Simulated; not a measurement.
# YZn(100): what the surface adds to the bands

A film of YZn (space group Pm3̄m) with (100) faces that both end in Y, which leaves the slab with another make-up than the crystal, 7 atomic planes thick (a = 3.560 Å in the plane). Dots are coloured by the share of each state in the outer layers of the two faces and the vacuum beyond; lines join the levels by number. Computed with PBEsol (a plane-wave cutoff of 420 eV and 10 × 10 × 1 k-points). Zero is the Fermi level.

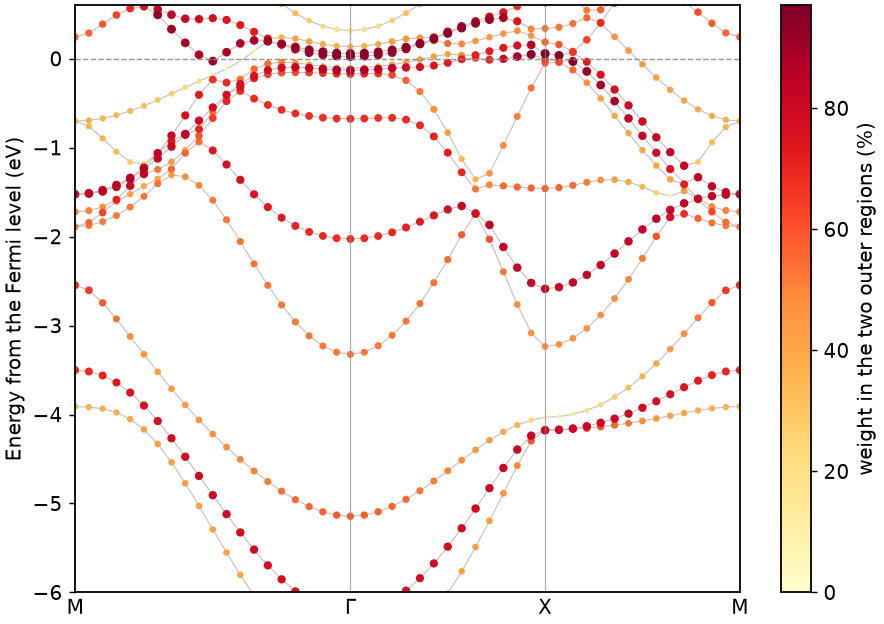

Of the levels at the labelled points, these lie mostly in the outer regions and hardly in the middle one:

| point | energy (eV) | weight in the two outer regions (%) | weight in the middle region (%) |
| --- | --- | --- | --- |
| Γ | 0.03 | 95 | 1 |
| Γ | −0.13 | 88 | 2 |

That is how surface states and resonances show up in a slab. With only 7 planes, though, a film level with a node in the middle can look much the same. For comparison, half of all levels shown have more than 60 % of their weight in the outer regions and more than 15 % in the middle one. In a film of 7 planes other surface states can reach the middle too and so miss this list.

Whether YZn takes this crystal structure at room conditions isn't tested here. Spin–orbit coupling is left out.

Cost of the run (SCF, states at listed k-points, fields at the nuclei and DOS, PBEsol, Y4Zn3, 7 atoms, k-mesh 10×10×1, cutoff 420 eV): 11 s of wall time on 4 threads of Arm Neoverse V2, shared host.
